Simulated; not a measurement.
# Quasiparticle gap of AlPO4 (I-4), part 2 of 2

How far does one-shot GW move the LDA gap of AlPO4 (I-4)?

LDA, then G0W0 on it, plane waves, PAW. Known limits of the many-body steps: finite bands, screening cutoff and k mesh; no spin-orbit coupling in G0W0.

So far. Step 2 (The LDA band structure): Over mesh and path the gap is 5.634 eV, direct, at k = Γ.

In doubt: masses and optical values from hybrid runs of this build are listed as unsure (in some of the runs), which bears on the screening that GW takes from such a start.

## Step 3: One-shot GW

G0W0 replaces the xc potential by a self-energy built once from the orbitals of the start. Levels are corrected in the window of bands that the input names, at points of the mesh.

This step: G0W0 on LDA, plane waves, PAW; PAW set soft_1.

Contents of input.yaml:

```yaml
crystal:
  lattice:
    - [-2.5103561541, 2.5103561541, 3.6890807833]
    - [2.5103561541, -2.5103561541, 3.6890807833]
    - [2.5103561541, 2.5103561541, -3.6890807833]
  atoms:
    - { symbol: Al, position: [0.0, 0.0, 0.0] }
    - { symbol: P, position: [0.75, 0.25, 0.5] }
    - { symbol: O, position: [0.96197863, 0.59811174, 0.82492434] }
    - { symbol: O, position: [0.86294571, 0.03802137, 0.63613311] }
    - { symbol: O, position: [0.7731874, 0.13705429, 0.17507566] }
    - { symbol: O, position: [0.40188826, 0.2268126, 0.36386689] }
kpoints:
  mp_grid: { grid: [6, 6, 6] }
hamiltonian:
  xc: lda
  pseudopotentials: { kind: paw, paw: { folder: soft_1 }, xc_functional: pbe }
scf:
  occupations: { method: fixed }
gw:
  n_empty_bands: 736
  ecut_chi: 230.0
  qp_bands: [v2, c2]
  qp_kpoints: band_edges
  screening: { model: contour_deformation }
```

Launch:

```bash
$ dft run input.yaml --threads 2 --pin off --max-ram 73728MiB --backend cuda --events-out ev --progress --plain --runs-dir out --devices 1 --max-vram 13GiB
```

Numbers of over 12 decimals in the logs are rounded to 6 here.

The log of the run:

```text
GPUs: using 1 of 1 available (devices: 1).
[...]
GPU FFT provider: cuFFT
GPU libraries: cuBLAS 13.8.2, cuFFT 12.4.0, cuSOLVER 12.3.4
Crystal: 6 atoms, lattice volume = 92.993 Å³
Basis set: ecut = 420 eV, 1849 PW (Γ)
Bands: 22, of which v1, the nominal top of the filled ones, is band 16 counted from 1 (15 counted from 0)
Symmetry: 4 space group operations
[...]
k-points: 36 of 216 (time reversal used)
[...]
GPU buffer pool allocated for 46656 grid points (all kernels)
[...]
SCF iter   1: F=—  HF=-3469.268198 eV  |F-HF|=—  |Δ(HF+E_count)|=         —  Δρ=1.15e-1  dr2=1.09e1  ethr=3.10e-3  ⟨swp⟩=5.3  Hψ=4159  notcnv=0  defer=123
[...]
SCF iter   7: F=-3465.888894 eV  HF=-3465.888894 eV  |F-HF|=2.01e-8  |Δ(HF+E_count)|=   1.35e-6  Δρ=1.59e-5  dr2=7.33e-8  ethr=3.13e-10  ⟨swp⟩=12.5  Hψ=5178  notcnv=0
SCF 1 converged in 7 iterations: F = -3465.888894 eV  dr2 = 7.33e-8
[...]
NSCF: frozen V_eff on 36 k-points, pencils in batches of 32, up to order 88
the band table was solved once the SCF had ended and its energy, with any forces and stress, was formed, with the checks that follow a solve (4236 applications of the Hamiltonian). They found nothing against the state; the energy, forces and stress were not computed again (output.eigenvalues in the input reference)
[...]
NSCF: frozen V_eff on 36 k-points
G₀W₀ screening: q 1/36
[... further progress lines ...]
[...]
SCF converged after 7 iterations
Free energy (F): -3465.888894 eV
[...]
Internal energy: -3465.888894 eV  (E = F + TS)
E sigma→0 (E₀):  -3465.888894 eV
Fermi energy:    0.141894 eV
[...]
--- Band table (eV; the first three rows and the last of 36) ---
  k-point 0: bands = [... 12 lower, -1.5761, -0.4258, 0.1419, 0.1419, 5.7755, 8.7758, 10.3606, 10.3606, ... 2 higher]
  k-point 1: bands = [... 12 lower, -1.6399, -0.3932, 0.0606, 0.0852, 6.3165, 9.0692, 9.7162, 10.2144, ... 2 higher]
  k-point 2: bands = [... 12 lower, -1.5870, -0.3739, -0.1004, -0.0463, 7.5791, 9.3267, 9.6447, 10.1415, ... 2 higher]
  k-point 35: bands = [... 12 lower, -1.9526, -0.7282, -0.1291, -0.1291, 8.4413, 8.9465, 10.1059, 10.1059, ... 2 higher]
--- G₀W₀: contour deformation, 6 samples at zero and on the imaginary axis and 3 off it, 216 q-points, 736 empty bands' worth ---
  eigenvalues of the whole cell's RPA ε∞ on this k-mesh (on a slab, of 1 + 4πα/V) = 2.0831, 2.0831, 2.0915; static W/v taken at q = 0 is 0.479410
  gw.qp_kpoints: band_edges: 36 of 36 stored k-points solved, in 1 pass; an edge of the gap read off the rows below is read off those points alone
    ik  band        ε_KS         Σx   Σc(E_QP)       V_xc       Z   E_QP_lin       E_QP  E_QP is
     0    15      0.1419   -26.5268     3.7651   -20.7517  0.8025    -1.9038    -1.8680  root
     0    16      0.1419   -26.5268     3.7651   -20.7517  0.8025    -1.9038    -1.8680  root
     0    17      5.7755    -6.0337    -3.0952   -10.5292  0.8766     7.1858     7.1759  root
     0    18      8.7758    -6.2348    -3.8813   -12.0328  0.8625    10.7157    10.6926  root
     1    15      0.0606   -26.4740     3.7760   -20.6794  0.8022    -1.9943    -1.9580  root
     1    16      0.0852   -26.5116     3.7717   -20.7253  0.8023    -1.9654    -1.9293  root
     1    17      6.3165    -6.3329    -3.1095   -10.8829  0.8735     7.7679     7.7570  root
     1    18      9.0692    -6.4223    -3.9784   -12.3637  0.8602    11.0573    11.0322  root
     2    15     -0.1004   -26.4247     3.7951   -20.5955  0.8017    -2.1720    -2.1345  root
     2    16     -0.0463   -26.5206     3.7818   -20.7166  0.8021    -2.1051    -2.0685  root
     2    17      7.5791    -6.4740    -3.1918   -11.1942  0.8684     9.1208     9.1074  root
     2    18      9.3267    -7.0730    -4.0015   -13.0533  0.8585    11.3316    11.3054  root
     3    15     -0.1540   -26.4590     3.7872   -20.6413  0.8017    -2.2219    -2.1846  root
     3    16     -0.1427   -26.6163     3.7901   -20.8004  0.8020    -2.2052    -2.1685  root
     3    17      8.5699    -5.2885    -3.2619   -10.0671  0.8709    10.1008    10.0867  root
     3    18      9.1635    -7.8950    -3.5905   -13.3452  0.8547    11.0463    11.0232  root
     4    15      0.0680   -26.4947     3.7738   -20.7040  0.8022    -1.9851    -1.9489  root
     4    16      0.1016   -26.4694     3.7666   -20.6881  0.8025    -1.9491    -1.9130  root
     4    17      6.1719    -6.2424    -3.1064   -10.7780  0.8744     7.6117     7.6011  root
     4    18      8.9552    -6.3450    -3.9082   -12.1840  0.8612    10.9100    10.8860  root
     5    15     -0.0962   -26.3989     3.7909   -20.5749  0.8017    -2.1668    -2.1294  root
     5    16      0.0425   -26.4687     3.7757   -20.6733  0.8024    -2.0135    -1.9771  root
     5    17      7.0697    -6.4358    -3.1750   -11.1103  0.8705     8.5816     8.5691  root
     5    18      9.3295    -7.0488    -4.0405   -13.0894  0.8583    11.3564    11.3295  root
     6    15     -0.2424   -26.3291     3.8013   -20.4805  0.8014    -2.3281    -2.2896  root
     6    16     -0.0701   -26.5273     3.7897   -20.7117  0.8020    -2.1328    -2.0960  root
     6    17      8.3129    -5.8935    -3.2739   -10.7186  0.8687     9.8787     9.8641  root
     6    18      9.3197    -7.7514    -3.8104   -13.5028  0.8550    11.2862    11.2607  root
     7    15     -0.2354   -26.3742     3.7996   -20.5303  0.8016    -2.3179    -2.2797  root
     7    16     -0.1021   -26.5021     3.7935   -20.6789  0.8018    -2.1690    -2.1319  root
     7    17      8.3880    -6.2998    -3.2766   -11.1609  0.8663     9.9879     9.9725  root
     7    18      9.1851    -6.4130    -3.7024   -11.9177  0.8624    11.0088    10.9874  root
     8    15     -0.0778   -26.4306     3.7855   -20.6158  0.8019    -2.1442    -2.1071  root
     8    16      0.0128   -26.4225     3.7808   -20.6172  0.8022    -2.0485    -2.0118  root
     8    17      7.0988    -6.5682    -3.1735   -11.2501  0.8697     8.6197     8.6071  root
     8    18      9.2172    -6.4008    -3.9124   -12.2205  0.8615    11.1484    11.1244  root
     9    15     -0.1112   -26.4025     3.7906   -20.5784  0.8017    -2.1820    -2.1446  root
     9    16      0.0399   -26.3945     3.7688   -20.6051  0.8024    -2.0171    -1.9806  root
     9    17      7.1225    -6.4947    -3.2191   -11.2351  0.8700     8.6568     8.6439  root
     9    18      9.1521    -6.3823    -3.7788   -12.0044  0.8620    11.0178    10.9954  root
[...]
33    15     -0.3807   -26.0307     3.8055   -20.1582  0.8013    -2.4877    -2.4477  root
    33    16     -0.0627   -26.3496     3.7803   -20.5409  0.8021    -2.1282    -2.0911  root
    33    17      8.7403    -6.4670    -3.3919   -11.5155  0.8637    10.4143    10.3970  root
    33    18      8.9702    -6.1750    -3.4780   -11.3364  0.8641    10.6720    10.6536  root
    34    15     -0.1988   -26.2716     3.7930   -20.4371  0.8015    -2.2786    -2.2403  root
    34    16     -0.1746   -26.2766     3.7864   -20.4522  0.8017    -2.2505    -2.2125  root
    34    17      8.7442    -5.3378    -3.2730   -10.1514  0.8694    10.2996    10.2847  root
    34    18      9.1784    -7.7931    -3.5500   -13.1772  0.8547    11.0349    11.0125  root
    35    15     -0.1291   -26.3785     3.7777   -20.5734  0.8018    -2.1939    -2.1566  root
    35    16     -0.1291   -26.3785     3.7777   -20.5734  0.8018    -2.1939    -2.1566  root
    35    17      8.4413    -5.4883    -3.2439   -10.2645  0.8698     9.9879     9.9736  root
    35    18      8.9465    -7.6260    -3.4313   -12.8334  0.8565    10.7431    10.7226  root
```

It took 16 min on 1 × NVIDIA H100 80GB HBM3 (shared by 6 runs) with 2 threads of AMD EPYC 7R13 (Zen 3), shared host; peak memory 5.7 GiB.

Numbers from this step:

- bands summed: 752
- RPA ε∞ on this mesh (eigenvalues): 2.083, 2.083, 2.092
- plane waves in the screening matrix: 741
- q-points in the mesh: 216
- G0W0 gap over the corrected points: 9.044 eV
- k of the valence top: 0, 0, 0
- k of the conduction bottom: 0, 0, 0
- starting gap on the mesh: 5.634 eV
- Z at the valence top: 0.8025
- Z at the conduction bottom: 0.8766
- least direct G0W0 gap over the corrected points: 9.044 eV

Over all 36 irreducible mesh points the G0W0 gap is 9.044 eV, direct, at k = Γ. The LDA gap of this run on the mesh is 5.634 eV. The two states that bound the G0W0 gap lie that far apart at the start, so the correction of the gap is 9.044 − 5.634 = +3.410 eV.

Labels follow the order of the start: v1 is the top filled band, c1 the lowest empty one; levels that stay degenerate share a row, the window can cut a multiplet, doubted levels are not marked in this list, bands outside the window were not corrected, and the list may be a part of the corrected levels. Levels before and after the correction, in eV, zero at the valence-band top of each column:

```csv
,conduction bottom,valence top
Kohn-Sham,5.63,0.00
G0W0,9.04,0.00
```

```csv
,level,occupation,energy (eV)
Kohn-Sham,Γ v2-v1,2,0.000
Kohn-Sham,Γ c1,0,5.634
Kohn-Sham,Γ c2,0,8.634
G0W0,Γ v2-v1,2,0.000
G0W0,Γ c1,0,9.044
G0W0,Γ c2,0,12.561
```

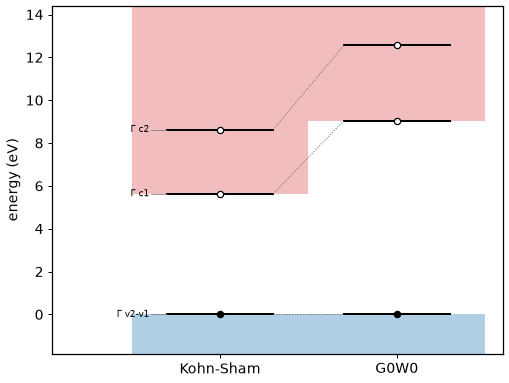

Levels before and after the correction. Shaded: valence and conduction bands. Filled marks are occupied levels, open marks empty ones.

The parts of the quasiparticle energy for the two states that bound the G0W0 gap, in eV on the run's own scale (QP = start + Σx + Σc − Vxc, with Σc at the quasiparticle energy):

```csv
edge,k,band,start,Σx,Σc,Vxc,Z,QP
valence top,Γ,15,0.142,−26.527,3.765,−20.752,0.802,−1.868
conduction bottom,Γ,17,5.776,−6.034,−3.095,−10.529,0.877,7.176
```

## Step 4: The runs together

Each gap is the least one over the points named; times are wall times on shared hosts, not benchmarks. A G0W0 time includes the run's own self-consistent start. Rows marked * are further runs, not shown as steps, whose inputs differ from the G0W0 step on the same start in the columns given; solver thresholds can differ too.

```csv
level,mesh,"files, cutoff","bands summed, screening",points,gap (eV),valence top,conduction bottom,least direct gap (eV),time
LDA,6×6×6,"soft_1 PAW, 420 eV",-,mesh and path,5.634,Γ,Γ,5.634,10 s
G0W0@LDA*,6×6×6,"soft_1 PAW, 420 eV","137, 69 eV",all 36 irreducible mesh points,8.620,Γ,Γ,8.620,80 s
G0W0@LDA*,6×6×6,"soft_1 PAW, 420 eV","358, 138 eV",all 36 irreducible mesh points,8.887,Γ,Γ,8.887,4.8 min
G0W0@LDA,6×6×6,"soft_1 PAW, 420 eV","752, 230 eV",all 36 irreducible mesh points,9.044,Γ,Γ,9.044,16 min
G0W0@LDA*,4×4×4,"soft_1 PAW, 420 eV","358, 138 eV",all 14 irreducible mesh points,8.892,Γ,Γ,8.892,43 s
G0W0@LDA*,6×6×6,"soft_1 PAW, 420 eV","358, 138 eV, plasmon pole",all 36 irreducible mesh points,8.828,Γ,Γ,8.828,5.3 min
```

## Step 5: Results

- LDA gap over mesh and path: 5.634 eV, direct, at k = Γ
- G0W0@LDA gap over all 36 irreducible mesh points: 9.044 eV, direct, at k = Γ
- GW settings: 6×6×6 mesh, 736 empty bands, screening to 230 eV, PAW set soft_1 files
- known limits: finite bands, screening cutoff and k mesh; no spin-orbit coupling in G0W0

What this shows: Over all 36 irreducible mesh points the G0W0 gap is 9.044 eV, direct, at k = Γ. The LDA gap of this run on the mesh is 5.634 eV. The two states that bound the G0W0 gap lie that far apart at the start, so the correction of the gap is 9.044 − 5.634 = +3.410 eV. The valence state moves by −1.868 − 0.142 = −2.010 eV and the conduction state by 7.176 − 5.776 = +1.400 eV, on the run's own scale; with 137 bands the edge states move by −1.489 and +1.497 eV, so the split between the edges depends on the bands and cutoff. Both edges that LDA shows over mesh and path lie at k points where levels were corrected. Levels at other points were not corrected, so a lower G0W0 gap elsewhere in the zone is not ruled out. From 137 bands and 69 eV to 752 bands and 230 eV the gap moves by 9.044 − 8.620 = +0.424 eV (rung by rung 8.620, 8.887, 9.044 eV); bands and screening cutoff rise together, so their parts are not told apart. A line in one over the bands through the two highest rungs gives 9.044 + (9.044 − 8.887) × 358 / (752 − 358) = 9.187 eV, and through the pair below 8.887 + (8.887 − 8.620) × 137 / (358 − 137) = 9.053 eV. The two differ by 0.134 eV, not under the 0.030 eV asked, so the law does not hold well over these rungs and the limit is not known. With the 4×4×4 mesh in place of the 6×6×6 mesh and all else as in the G0W0@LDA row with 358 bands, the gap differs by 8.892 − 8.887 = +0.005 eV, and that of the start by 5.634 − 5.634 = +0.000 eV. With the plasmon pole model in place of the contour deformation model and all else as in the G0W0@LDA row with 358 bands, the gap differs by 8.828 − 8.887 = −0.059 eV. G0W0 on other starts in this series, not shown as steps and not all at these settings: 9.653 eV on HSE06 (6×6×6, soft_1 PAW, 358 bands, 138 eV). The G0W0 runs are scalar-relativistic. G0W0@LDA runs of this series with other atomic data on the same mesh, not shown as steps, give 8.895 eV (hard PAW, 930 eV, 362 bands, screening to 138 eV; the table's row with the same empty bands and screening cutoff has 8.887 eV); where bands and cutoffs differ too, the part of the files is not isolated.

[Paths, hosts, dates, memory and timing lines, banners, echoed tables and standing remarks are left out of the program output.]

[Logs are printed without paths, hosts, clocks, repeated set-up lines and the standing remarks that a program may print on its own settings, such as how far it seeks lower states.]

[Runs of the session that timed out or met a known fault of the program may be left out.]

[Cells called generated may have been cut or substituted from an entry of the Crystallography Open Database or the Materials Project.]

[Hosts, paths, dates, database ids (printed as entryN), source tags and the programs' standing remarks are cut or masked in the printed files.]

[Where an RPA ε∞ is given, it is that of the G0W0 mesh and is not shown converged in it. Names of k-points follow the symmetry that the program found, which can be lower than the space group named. Band edges on a path are those of the sampled points; other points can move an edge, and change direct to indirect where valleys lie close.]

[Hybrid gaps are those of their k-mesh and are not shown converged in it.]
